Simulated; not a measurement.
# Charge state 0 of O_i (void) in ZnS (F-43m), part 2 of 2

Wanted: the geometry of O_i (void) at charge 0 in ZnS (F-43m), and the states that it brings. We take a cell of 54 host atoms with 1 O put in.

Plane-wave PAW DFT, r2SCAN; relaxation and single points of a defect supercell.

So far: Set-up; Relaxation, r2SCAN.

### 2. Relaxation, r2SCAN (continued)

Level of this step: plane-wave PAW DFT, r2SCAN; relaxation of all atoms of a defect supercell; PAW set soft_1.

Relaxation path:

| step | energy less that of the first step (eV) | largest force component (eV/Å) |
| --- | --- | --- |
| 1 | 0.0000 | 1.4106 |
| 2 | -0.6661 | 0.5076 |
| 3 | -0.9321 | 0.2857 |
| 4 | -0.9787 | 0.1011 |
| 5 | -0.9967 | 0.0737 |
| 6 | -1.0028 | 0.0422 |
| 7 | -1.0058 | 0.0990 |
| 8 | -1.0031 | 0.0595 |
| 9 | -1.0084 | 0.0271 |
| 10 | -1.0089 | 0.0183 |

Relaxation step 8 was tried and not accepted.

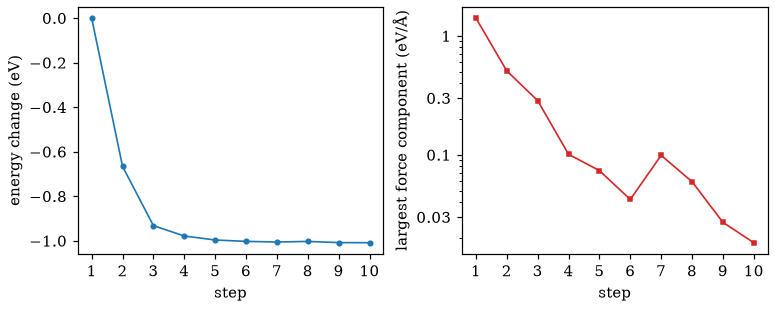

Energy and largest force along the relaxation.

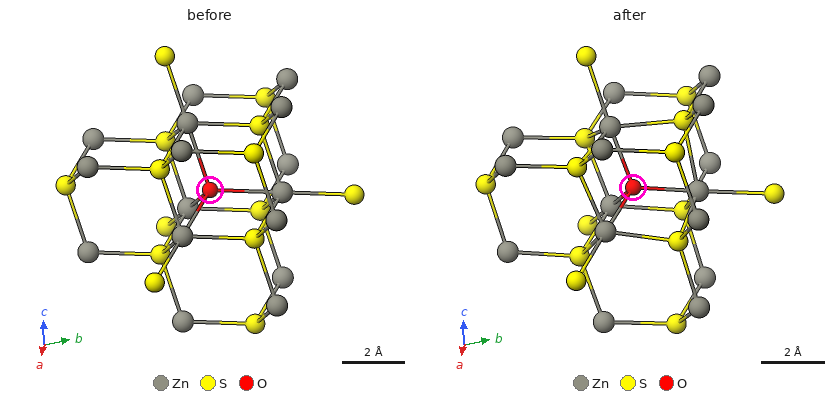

Before and after: the atoms that start within 5 Å of the centre. O55, which moves most, is ringed if it is among them.

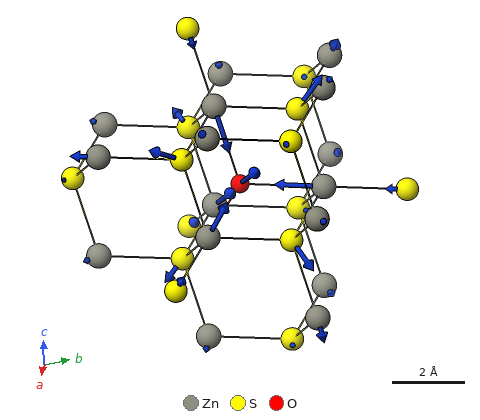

Displacements in the relaxation from the typed sites near the centre, exaggerated, the mean shift taken out; the longest in the cell stands for 0.21 Å.

The atoms that moved most (Å, from the sites as typed, ahead of the random displacement, the mean shift of all atoms taken out):

| atom | dx | dy | dz | length |
| --- | --- | --- | --- | --- |
| O55 | 0.123 | 0.115 | 0.123 | 0.209 |
| Zn17 | 0.124 | 0.114 | 0.123 | 0.208 |
| Zn35 | 0.116 | -0.094 | -0.103 | 0.181 |
| Zn13 | -0.103 | -0.094 | 0.115 | 0.181 |
| Zn5 | -0.101 | 0.108 | -0.101 | 0.179 |
| S12 | -0.021 | 0.157 | -0.020 | 0.159 |
| S16 | -0.023 | -0.020 | 0.148 | 0.151 |
| S54 | 0.146 | -0.021 | -0.022 | 0.149 |

The largest force component ends at 0.0183 eV/Å, within the tolerance of 0.02 eV/Å. The energy fell by 1.01 eV, counted from the randomly displaced start.

Neighbours of O55 at the end:

| atom | distance (Å) |
| --- | --- |
| Zn5 | 2.088 |
| Zn35 | 2.095 |
| Zn13 | 2.096 |
| Zn17 | 2.335 |
| S54 | 2.726 |
| S16 | 2.728 |
| S12 | 2.744 |
| S10 | 2.916 |
| S48 | 2.916 |
| S52 | 2.922 |

### 3. Levels and charges at this geometry

Defect states can disperse in a cell of this size, so the energy is taken again at a 2×2×2 shifted mesh, on the relaxed structure. This run also reports how far each state near the gap is spread, and the spin density at the nuclei.

The sampling is now a 2×2×2 shifted mesh.

Contents of q0_M2.point/input.yaml:

```yaml
crystal:
  checkpoint: "../q0_M2.relax.run"
  host: checkpoint
basis:
  ecutwfc: 500
  xc_grid: 2
hamiltonian:
  xc: r2scan
  pseudopotentials: { kind: paw, paw: { folder: soft_1 } }
kpoints:
  mp_grid: { grid: [2, 2, 2], shift: [0.5, 0.5, 0.5] }
magnetization:
  spin_polarized: true
  initial_magnetization: 2
  spin_locking: { lock_magnetization: hard }
scf:
  occupations: { method: fermi_dirac, width: 0.01 }
  max_iter: 60
output:
  forces: true
  eigenvalues: true
  charged_corrections:
    epsilon: 6.09
    static_epsilon: 9.21
    defect_position: [0.083333, 0.75, 0.75]
  eigenstates: { localisation: true }
  populations: true
  efg: {}
  band_densities: [{ bands: [v1, v1] }, { bands: [c1, c1] }]
  write_density: true
  write_potential: true
  volumetric_format: npy
checkpoint:
  read: "../q0_M2.relax.run"
  write: "../q0_M2.point.run"
  compress: false
  write_wavefunctions: false
  write_every: 100000
```

The run is started by

```console
> dft run input.yaml --threads 4 --pin off --max-ram 15073MiB --backend cpu --events-out ev --progress --plain --runs-dir out
```

Numbers of over 12 decimals in the logs are rounded to 6 here.

What it wrote:

```text
[...]
crystal.checkpoint: the structure is that of <dir>, a `relax` run, at its step 10: its result, under r2scan at a charge of 0 e; 55 atoms read, 0 with a starting moment; crystal.structure_sha256 for this input is
[...]
Crystal: 55 atoms, lattice volume = 1057.178 Å³
Basis set: ecut = 500 eV, 26813 PW (Γ), exchange–correlation on 180×180×180 points (8 copies of the dense FFT grid, shifted against one another)
Bands: 302, of which v1, the nominal top of the filled ones, is band 246 counted from 1 (245 counted from 0)
Symmetry: 1 space group operations
[...]
k-points: 4 of 8 (time reversal used)
[...]
Stability of the state it starts from, as read at its close in the collinear treatment: not read, because the mixer in use, unlike msr1, does not test its closes by its own steps (another_mixer); its run was given moments
Starting moments: Σ|m| = 2 μB on 55 of 55 sites; this step starts from the density that it was given
[...]
SCF iter  13: F=-114866.683346 eV  HF=-114866.683346 eV  |F-HF|=7.16e-9  |Δ(HF+E_count)|=   1.25e-8  Δρ=9.71e-7 (↑8.15e-7 ↓9.71e-7)  dr2=1.76e-8  dr2_τ=2.58e-10  dr2_m=6.73e-10  M=2.000 μB ∫|m|=2.252 μB  ethr=1.10e-11  ⟨swp⟩=9.0  Hψ=15912  notcnv=0
SCF 1 converged in 13 iterations: F = -114866.683346 eV  dr2 = 1.76e-8
[...]
this state was not tested for a lower state beside it, because the mixer in use, unlike msr1, does not test its closes by its own steps (another_mixer; see scf.mixing.algorithm and scf.lower_state_search)
SCF converged after 13 iterations
Magnetization: 2.0000 μB (247.0000 up, 245.0000 down)
Absolute magnetization: 2.2646 μB (∫|ρ↑−ρ↓|, with the PAW one-centre terms)
[...]
Per-site moments (μB) at R_I (Å): [(0.00532748, 0.950649), (0.013382, 0.954938), (0.00249508, 0.951688), [... 52 left out ...]
Free energy (F): -114866.683346 eV
[...]
Internal energy: -114866.683339 eV  (E = F + TS)
E sigma→0 (E₀):  -114866.683342 eV
Entropy (-TS):   -0.000007 eV (-0.000 meV/atom)
Fermi energy:    5.698823 (↑ 7.207921, ↓ 5.698581) eV
[...]
--- Forces (eV/Å), atoms counted from 1 ---
  atom   1  Zn     0.03383776     0.02856282     0.04551335
  atom   2  S      0.00461496    -0.03473779    -0.05793534
  [... 2 atoms left out ...]
  atom   5  Zn     0.05679032    -0.03224474     0.06858048
  [... 4 atoms left out ...]
  atom  10  S     -0.00227640    -0.05393261    -0.06145728
  [... 2 atoms left out ...]
  atom  13  Zn     0.05687675     0.08125509    -0.01996251
  [... 2 atoms left out ...]
  atom  16  S     -0.00575641    -0.01995279    -0.01390022
  atom  17  Zn     0.00245738    -0.00301930     0.00810112
  [... 17 atoms left out ...]
  atom  35  Zn    -0.02744296     0.08247145     0.06673494
  [... 12 atoms left out ...]
  atom  48  S     -0.05529986    -0.05241135    -0.00893372
  [... 3 atoms left out ...]
  atom  52  S     -0.05473399    -0.03693385    -0.06342630
  [... 1 atom left out ...]
  atom  54  S     -0.00121551    -0.01599931    -0.01363468
  atom  55  O      0.02215734    -0.04200308     0.01115850
  max |Σ_I F_I| component: 4.24e-4 eV/Å
--- PAW observables at the nuclei: V_zz in 10²¹ V/m², potentials from the cell's mean, atoms counted from 1 ---
  [... 8 lines on atoms farther from the defect left out ...]
  atom   5  Zn V_zz =    +0.739441   η = 0.9166   by run symmetry: allowed
            electrostatic potential = -3942.335927 V   contact ρ = 169875.001656 e/Å³   contact ρ_s (e/Å³): all electrons -1.256323, valence -1.205334
  [... 8 lines on atoms farther from the defect left out ...]
  atom  10  S  V_zz =    -1.722933   η = 0.7957   by run symmetry: allowed
[...]
atom  13  Zn V_zz =    +0.695172   η = 0.4847   by run symmetry: allowed
[...]
atom  16  S  V_zz =    +2.669066   η = 0.3596   by run symmetry: allowed
[...]
atom  17  Zn V_zz =    +1.646627   η = 0.1469   by run symmetry: allowed
[...]
atom  35  Zn V_zz =    +0.722868   η = 0.4470   by run symmetry: allowed
[...]
atom  48  S  V_zz =    -1.689607   η = 0.7761   by run symmetry: allowed
[...]
atom  52  S  V_zz =    -1.496538   η = 0.4119   by run symmetry: allowed
[...]
atom  54  S  V_zz =    +2.775971   η = 0.3250   by run symmetry: allowed
[...]
atom  55  O  V_zz =   -15.359261   η = 0.0047   by run symmetry: allowed
[...]
--- Band table (eV; the first three rows and the last of 8) ---
[...]
[... further k-points left out ...]
--- Löwdin populations: 55 sites ---
  site symbol       q [e]    m [muB]
     0     Zn     10.6698     0.0009
     1      S      7.1258     0.0201
  [... 2 atoms left out ...]
     4     Zn     10.6242     0.0128
  [... 4 atoms left out ...]
     9      S      7.0921     0.0826
  [... 2 atoms left out ...]
    12     Zn     10.6257     0.0116
  [... 2 atoms left out ...]
    15      S      7.0352     0.1896
    16     Zn     10.6539    -0.0013
  [... 17 atoms left out ...]
    34     Zn     10.6256     0.0115
  [... 12 atoms left out ...]
    47      S      7.0927     0.0815
  [... 3 atoms left out ...]
    51      S      7.0998     0.0681
  [... 1 atom left out ...]
    53      S      7.0336     0.1927
    54      O      6.8747     0.8559
  spilling = 0.010397 (of n_electrons = 492.000000)
--- Band densities, each state counted as filled ---
  window                                       electrons  max residual (eV)  cut levels
  bands: [v1, v1]                    1.000000 + 1.000000             2.7e-4           0
  bands: [c1, c1]                    1.000000 + 1.000000             2.6e-4           0
```

Run time: 7.3 min. Hardware: 4 threads of Arm Neoverse V2, shared host; peak memory 8.2 GiB; 28 min of CPU time.

Under r2SCAN at a 2×2×2 shifted mesh the largest force component on this structure is 0.08 eV/Å.

From eigenstates.tsv, first k-point; energies on the run's zero. The participation number counts the atoms that a state is spread over, of 55; bands count from 0.

| spin | band | energy (eV) | occupation | participation | largest share on | share |
| --- | --- | --- | --- | --- | --- | --- |
| down | 239 | 5.097 | 1.00 | 31.8 | S46 | 0.09 |
| down | 240 | 5.182 | 1.00 | 43.0 | S38 | 0.03 |
| down | 241 | 5.185 | 1.00 | 43.0 | S22 | 0.03 |
| down | 242 | 5.353 | 1.00 | 7.3 | O55 | 0.34 |
| down | 243 | 5.600 | 1.00 | 39.9 | S44 | 0.05 |
| down | 244 | 5.602 | 1.00 | 39.6 | S28 | 0.05 |
| down | 245 | 5.954 | 0.00 | 7.6 | O55 | 0.32 |
| down | 246 | 5.970 | 0.00 | 7.3 | O55 | 0.32 |
| down | 247 | 8.856 | 0.00 | 52.6 | Zn39 | 0.02 |
| down | 248 | 9.575 | 0.00 | 49.0 | Zn39 | 0.03 |
| down | 249 | 9.732 | 0.00 | 45.8 | Zn9 | 0.04 |
| up | 241 | 5.106 | 1.00 | 37.1 | S18 | 0.05 |
| up | 242 | 5.114 | 1.00 | 37.1 | S12 | 0.06 |
| up | 243 | 5.254 | 1.00 | 22.7 | S44 | 0.12 |
| up | 244 | 5.256 | 1.00 | 22.8 | S40 | 0.10 |
| up | 245 | 5.570 | 1.00 | 41.4 | S46 | 0.04 |
| up | 246 | 5.573 | 1.00 | 41.4 | S46 | 0.04 |
| up | 247 | 8.837 | 0.00 | 52.7 | Zn39 | 0.02 |
| up | 248 | 9.559 | 0.00 | 49.5 | Zn39 | 0.03 |
| up | 249 | 9.714 | 0.00 | 46.9 | Zn9 | 0.04 |
| up | 250 | 9.898 | 0.00 | 45.0 | Zn33 | 0.04 |
| up | 251 | 9.900 | 0.00 | 45.7 | Zn43 | 0.04 |

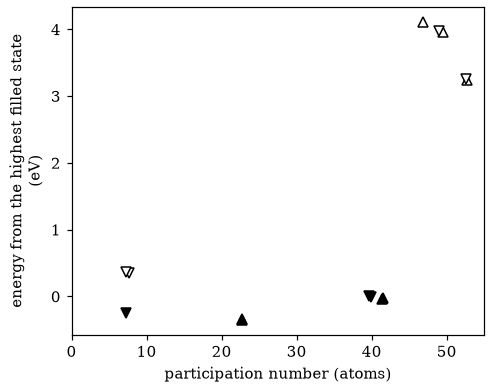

States next to the filling edge at the first k-point: energy against spread. Filled marks are occupied, open marks empty; triangles up and down are the spins.

Under r2SCAN at the first k-point of a 2×2×2 shifted mesh, the highest filled state is spin down, spread over 40 of 55 atoms, and the lowest empty one, 0.35 eV above it, is spin down, spread over 8 of 55 atoms.

Löwdin populations of the atoms near the centre, and their excess over far atoms of the same element, which can also hold differences between inequivalent host sites (the log counts sites from 0):

| atom | distance from the centre (Å) | electrons | excess |
| --- | --- | --- | --- |
| O55 | 0.21 | 6.875 | - |
| Zn17 | 2.12 | 10.654 | -0.023 |
| Zn35 | 2.15 | 10.626 | -0.051 |
| Zn5 | 2.15 | 10.624 | -0.052 |
| Zn13 | 2.16 | 10.626 | -0.051 |
| S10 | 2.78 | 7.092 | -0.037 |
| S48 | 2.79 | 7.093 | -0.036 |
| S52 | 2.80 | 7.100 | -0.029 |

The largest moments in the atoms' spheres: O55 0.78, S54 0.12, S16 0.12, S12 0.10, S10 0.05, S48 0.05 μB.

Contact couplings A = (2/3) μ0 ge μB gN μN ρs / (2S h), for each element's most abundant magnetic isotope:

| atom | isotope | distance from the centre (Å) | contact spin density (e/Å³) | A (MHz) |
| --- | --- | --- | --- | --- |
| O55 | 17O | 0.21 | 0.856 | -38.4 |
| Zn5 | 67Zn | 2.15 | -1.26 | -26.1 |
| Zn13 | 67Zn | 2.16 | -1.17 | -24.4 |
| Zn35 | 67Zn | 2.15 | -1.16 | -24.2 |
| S54 | 33S | 2.85 | 0.463 | 11.8 |
| S16 | 33S | 2.84 | 0.453 | 11.5 |
| S12 | 33S | 2.85 | 0.350 | 8.9 |
| S40 | 33S | 4.61 | 0.318 | 8.1 |
| S44 | 33S | 4.62 | 0.296 | 7.5 |
| S28 | 33S | 4.61 | 0.294 | 7.5 |

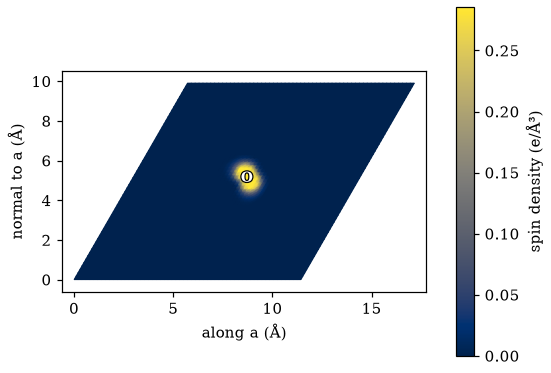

Spin density in the ac plane at fractional y = 0.750, through the centre, with atoms of O within 0.45 Å of it.

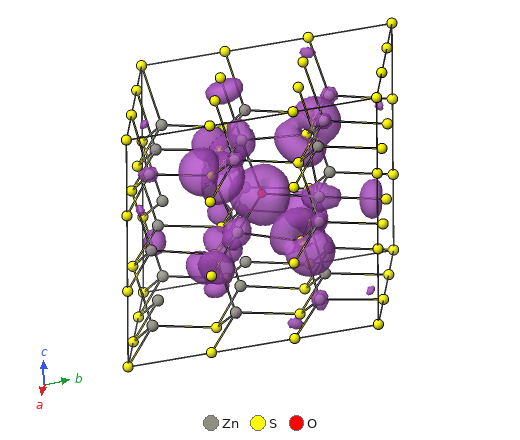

Surface of spin density = 0.01 e/Å³, which holds about 70 % of the integral of its size. Bonds to atoms that aren't drawn are left out.

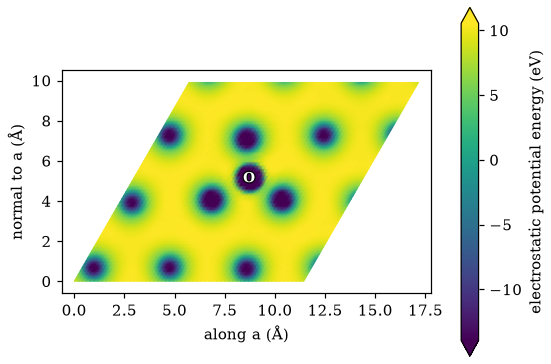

Electrostatic potential energy in the ac plane at fractional y = 0.750, through the centre, with atoms of O within 0.45 Å of it. With pseudopotentials it is smooth inside the atoms' cores, unlike the true potential.

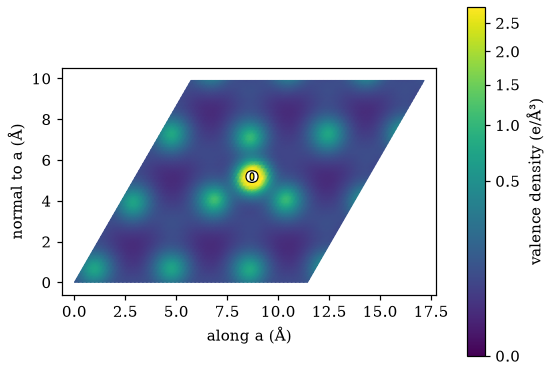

Valence density in the ac plane at fractional y = 0.750, through the centre, with atoms of O within 0.45 Å of it. It is the smooth field of the valence electrons, not physical close to the nuclei. The colour scale is stretched toward low values.

From the caveats of place-levels on the r2SCAN run of this state at a 2×2×2 shifted mesh, each cut to its opening words:

- charge 0 (2 μB): its alignment with the host at atomic sites is doubtful: the mean over the far sites moves by +0.0594 eV from their farther parts to their nearer, more than [...]
- charge 0 (2 μB): flagged: stability check not made

### 4. What came out

```
charge                                                                 : 0
total moment                                                           : 2.00 μB, locked in the input
energy gained in the first finished relaxation of this state as set up : 1.01 eV, from the start as set up
largest displacement from the places given at the start                : 0.21 Å
neighbours of O55                                                      : Zn 2.09, Zn 2.09, Zn 2.10, Zn 2.33, S 2.73, S 2.73, S 2.74 Å
highest filled state at the first k-point                              : spin down, spread over 40 of 55 atoms
lowest empty state at the first k-point                                : 0.35 eV above it, spin down, spread over 8 of 55 atoms
largest moment in an atom's sphere                                     : 0.78 μB on O55
largest contact hyperfine coupling                                     : -38 MHz (17O, O55)
```

In words: At charge 0 the cell relaxes by 1.01 eV from its start (a figure that depends in part on that start) in its first finished relaxation; after the last one (r2SCAN) atoms stand up to 0.21 Å from the places given at the start; at the first k-point the highest filled state is spread over 40 of 55 atoms and the lowest empty one lies 0.35 eV above it. place-levels (r2SCAN) holds charge 0 at 2 μB (lowest) and 0 μB (0.22 eV over the lowest), and puts (0/−1) at 0.28 eV above the valence top, with a gap of 2.70 eV. The energy fell by 1.009 eV from the randomly displaced start; against the sites as typed, O55 ends farthest off, by 0.21 Å, once the mean shift is taken out. Limits: r2SCAN makes the gap too small and tends to spread out bound carriers.

[Logs are printed without paths, hosts, clocks, repeated set-up lines and the standing remarks that a program may print on its own settings, such as how far it seeks lower states.]

[Hosts, paths, dates, database ids (printed as entryN), source tags and the programs' standing remarks are cut or masked in the printed files.]

[A defect's name tells the site on which it was built; relaxed atoms can leave that site.]

[For some hosts the program warned that the k-mesh of the response run may be too coarse for force constants and the static dielectric constant; such warnings are not shown here.]
